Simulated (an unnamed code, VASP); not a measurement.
# BiTeBr: VASP beside the unnamed code

Wanted: the spread between two codes on one cell, functional and k mesh.

Main program and level: unnamed code; plane waves, with VASP 6.6.1 beside it; band structure at HSE06 and band structure at PBE0.

**1. The structure**

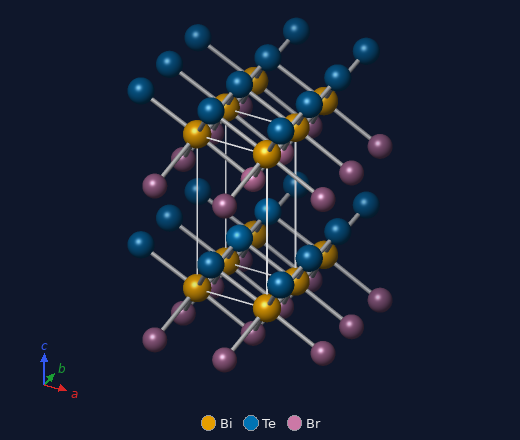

Start, viewed slightly off an axis; bismuth orange, tellurium blue, bromine pink. 1×2×1 cells are drawn. Some periodic images of atoms are drawn too.

Structure file:

```xyz
3
Lattice="4.3096 0.0000 0.0000 -2.1548 3.7322 0.0000 0.0000 0.0000 6.8078" Properties=species:S:1:pos:R:3 pbc="T T T"
Bi    0.0000    0.0000    0.0297
Te    0.0000    2.4882    1.7452
Br    2.1548    1.2441    5.0328
```

**2. VASP: band structure, HSE06**

The same path points are solved in both programs, so levels can be compared one by one.

Lines of VASP's logs that name or quote its potential files are left out.

Input file INCAR:

```
SYSTEM = BiTeBr
PREC = Accurate
ENCUT = 350
EDIFF = 1E-06
NELM = 100
ISMEAR = 0
SIGMA = 0.03
LREAL = .FALSE.
ALGO = Normal
LHFCALC = .TRUE.
AEXX = 0.25
GGA = PE
HFSCREEN = 0.2
LASPH = .TRUE.
NBANDS = 20
PRECFOCK = Fast
LORBIT = 11
LWAVE = .FALSE.
LCHARG = .FALSE.
KPAR = 4
```

Input file POSCAR:

```
BiTeBr
1.0
    4.3096251506      0.0000000000      0.0000000000
   -2.1548125753      3.7322448612      0.0000000000
    0.0000000000      0.0000000000      6.8077732200
Bi Te Br
1 1 1
Direct
    0.0000000000      0.0000000000      0.0043667971
    0.3333333333      0.6666666667      0.2563603886
    0.6666666667      0.3333333333      0.7392728142
```

Input file KPOINTS:

```
Automatic mesh
0
Gamma
4 4 2
0 0 0
```

Input file KPOINTS_OPT:

```
Line mode
10
Line-mode
Reciprocal
  0.00000000   0.00000000   0.00000000 GAMMA
  0.50000000   0.00000000   0.00000000 M

  0.50000000   0.00000000   0.00000000 M
  0.33333333   0.33333333   0.00000000 K

  0.33333333   0.33333333   0.00000000 K
  0.00000000   0.00000000   0.00000000 GAMMA

  0.00000000   0.00000000   0.00000000 GAMMA
  0.00000000   0.00000000   0.50000000 A

  0.00000000   0.00000000   0.50000000 A
  0.50000000   0.00000000   0.50000000 L

  0.50000000   0.00000000   0.50000000 L
  0.33333333   0.33333333   0.50000000 H

  0.33333333   0.33333333   0.50000000 H
  0.00000000   0.00000000   0.50000000 A

  0.50000000   0.00000000   0.50000000 L
  0.50000000   0.00000000   0.00000000 M

  0.33333333   0.33333333   0.00000000 K
  0.33333333   0.33333333   0.50000000 H
```

The projector-augmented-wave data sets are Bi_d, Te and Br (PBE family, release 64).

Command:

```bash
$ mpirun -np 4 vasp_std
```

Numbers of over 12 decimals in the logs are rounded to 6 here.

What it wrote:

```text
[banner, memory and clock lines left out]
running    4 mpi-ranks, on    1 nodes
 distrk:  each k-point on    1 cores,    4 groups
 distr:  one band on    1 cores,    1 groups

 POSCAR found type information on POSCAR BiTeBr
 POSCAR found :  3 types and       3 ions
 LDA part: xc-table for (Slater+PW92), standard interpolation
 found WAVECAR, reading the header
 POSCAR, INCAR and KPOINTS ok, starting setup
 FFT: planning ... GRIDC
 FFT: planning ... GRID_SOFT
 FFT: planning ... GRID
 reading WAVECAR
 the WAVECAR file was read successfully
 initial charge from wavefunction
 entering main loop
       N       E                     dE             d eps       ncg     rms          rms(c)
DAV:   1    -0.124317648485E+02   -0.12432E+02   -0.22138E+00   360   0.137E+01    0.105E+01
DAV:   2    -0.124460761613E+02   -0.14311E-01   -0.11416E-01   396   0.207E+00    0.701E+00
DAV:   3    -0.124405805785E+02    0.54956E-02   -0.15985E-02   452   0.898E-01    0.445E+00
DAV:   4    -0.124402031246E+02    0.37745E-03   -0.43540E-03   368   0.440E-01    0.273E+00
DAV:   5    -0.124400880959E+02    0.11503E-03   -0.42279E-04   416   0.189E-01    0.163E+00
DAV:   6    -0.124400184582E+02    0.69638E-04   -0.82790E-05   380   0.892E-02    0.976E-01
DAV:   7    -0.124400074307E+02    0.11028E-04   -0.34814E-05   360   0.442E-02    0.588E-01
DAV:   8    -0.124400079679E+02   -0.53723E-06   -0.59234E-06   368   0.184E-02
   1 F= -.12440008E+02 E0= -.12440008E+02  d E =-.141847E-16
 Start KPOINTS_OPT (optional k-point list driver)
k-point batch [1-8\90]
       N       E                     dE             ncg
DAV:   1    -0.188599532237E+03   -0.20640E+04      344
DAV:   2    -0.194245773822E+04   -0.17539E+04      368
DAV:   3    -0.214385522450E+04   -0.20140E+03      372
DAV:   4    -0.215359596689E+04   -0.97407E+01      384
DAV:   5    -0.215384680842E+04   -0.25084E+00      444
DAV:   6    -0.215385321338E+04   -0.64050E-02      440
DAV:   7    -0.215385343792E+04   -0.22453E-03      460
DAV:   8    -0.215385344101E+04   -0.30974E-05      276
DAV:   9    -0.215385344107E+04   -0.55419E-07      232
[...]
k-point batch [89-90\90]
       N       E                     dE             ncg
DAV:   1     0.420957005901E+04   -0.15715E+04       80
DAV:   2     0.377196949667E+04   -0.43760E+03       88
DAV:   3     0.372361706426E+04   -0.48352E+02      100
DAV:   4     0.372162599392E+04   -0.19911E+01      104
DAV:   5     0.372159286600E+04   -0.33128E-01      104
DAV:   6     0.372159161594E+04   -0.12501E-02      124
DAV:   7     0.372159159721E+04   -0.18732E-04      104
DAV:   8     0.372159159710E+04   -0.11006E-06       76
```

Hardware: 4 MPI ranks of Intel Xeon Platinum 8375C at 2.90GHz (Ice Lake), shared host.

From OUTCAR (step 2):

```text
ion  position               nearest neighbor table
   1  0.000  0.000  0.004-   2 3.02   2 3.02   2 3.02   3 3.07   3 3.07   3 3.07
   2  0.333  0.667  0.256-   1 3.02   1 3.02   1 3.02
   3  0.667  0.333  0.739-   1 3.07   1 3.07   1 3.07

  LATTYP: Found a hexagonal cell.
 ALAT       =     4.3096251506
 C/A-ratio  =     1.5796671363

 Subroutine GETGRP returns: Found  6 space group operations
 (whereof  6 operations were pure point group operations)

The static configuration has the point symmetry C_3v.

 Found      8 irreducible k-points:

   k-points           NKPTS =      8   k-points in BZ     NKDIM =     32   number of bands    NBANDS=     20

   dimension x,y,z NGX =    28 NGY =   28 NGZ =   42
   dimension x,y,z NGXF=    56 NGYF=   56 NGZF=   84

   ENCUT  =  350.0 eV  25.72 Ry    5.07 a.u.   6.57  6.57 10.38*2*pi/ulx,y,z

   NELECT =      28.0000    total number of electrons

 k-points in reciprocal lattice and weights: Automatic mesh
   0.00000000  0.00000000  0.00000000       0.031
   0.25000000 -0.00000000  0.00000000       0.188
   0.50000000 -0.00000000  0.00000000       0.094
   0.25000000  0.25000000  0.00000000       0.188
   0.00000000  0.00000000  0.50000000       0.031
   0.25000000 -0.00000000  0.50000000       0.188
   0.50000000 -0.00000000  0.50000000       0.094
   0.25000000  0.25000000  0.50000000       0.188

  exchange ACFDT corr.  =         0.00000000  see jH, gK, PRB 81, 115126

 average (electrostatic) potential at core
       1-101.7764       2 -86.6673       3 -58.2534

 E-fermi :   2.7312

 k-point     1 :       0.0000    0.0000    0.0000
  band No.  band energies     occupation
    ...
     10       0.3758      2.00000
     11       0.4542      2.00000
     12       1.9248      2.00000
     13       1.9740      2.00000
     14       1.9740      2.00000
     15       4.7513      0.00000
     16       5.6875      0.00000
     17       5.6875      0.00000
     18       9.6843      0.00000
     19      10.8644      0.00000
    ...

 k-point     2 :       0.2500   -0.0000    0.0000
  band No.  band energies     occupation
    ...
     10      -0.3369      2.00000
     11      -0.1473      2.00000
     12       1.3644      2.00000
     13       1.7061      2.00000
     14       2.2599      2.00000
     15       5.1222      0.00000
     16       6.2633      0.00000
     17       6.6159      0.00000
     18       9.0393      0.00000
     19      10.5435      0.00000
    ...

 k-point     3 :       0.5000   -0.0000    0.0000
  band No.  band energies     occupation
    ...
     10      -0.8107      2.00000
     11      -0.5775      2.00000
     12       0.5515      2.00000
     13       1.4912      2.00000
     14       1.8915      2.00000
     15       5.2921      0.00000
     16       6.4851      0.00000
     17       7.5165      0.00000
     18       8.2482      0.00000
     19      11.7739      0.00000
    ...

  energy-cutoff  :      350.00
  volume of cell :      109.50
      direct lattice vectors                 reciprocal lattice vectors
     4.309625151  0.000000000  0.000000000     0.232038742  0.133967630  0.000000000
    -2.154812575  3.732244861  0.000000000     0.000000000  0.267935261  0.000000000
     0.000000000  0.000000000  6.807773220     0.000000000  0.000000000  0.146890910

 POSITION                                       TOTAL-FORCE (eV/Angst)
 -----------------------------------------------------------------------------------
      0.00000      0.00000      0.02973        -0.000000      0.000000      0.220386
     -0.00000      2.48816      1.74524        -0.000000     -0.000000     -0.087174
      2.15481      1.24408      5.03280         0.000000     -0.000000     -0.133212
 -----------------------------------------------------------------------------------
    total drift:                                0.000002     -0.000001      0.000034

  FREE ENERGIE OF THE ION-ELECTRON SYSTEM (eV)
  ---------------------------------------------------
  free  energy   TOTEN  =       -12.4400079679 eV

  energy  without entropy=      -12.4400079679  energy(sigma->0) =      -12.44000797

 total charge
# of ion       s       p       d       tot
------------------------------------------
    1        1.678   1.025   9.956  12.659
    2        1.355   2.081   0.022   3.458
    3        1.613   3.252   0.012   4.876
--------------------------------------------------
tot          4.646   6.358   9.989  20.994

[... 3 further parts left out ...]
```

(Continued in part 2 of 3.)

[Lines on the potential files, build, host, timing and source positions are cut from VASP's logs without a mark.]

[Logs are printed without paths, hosts, clocks, repeated set-up lines and the standing remarks that a program may print on its own settings, such as how far it seeks lower states.]

[Hosts, paths, dates, database ids (printed as entryN), source tags and the programs' standing remarks are cut or masked in the printed files.]
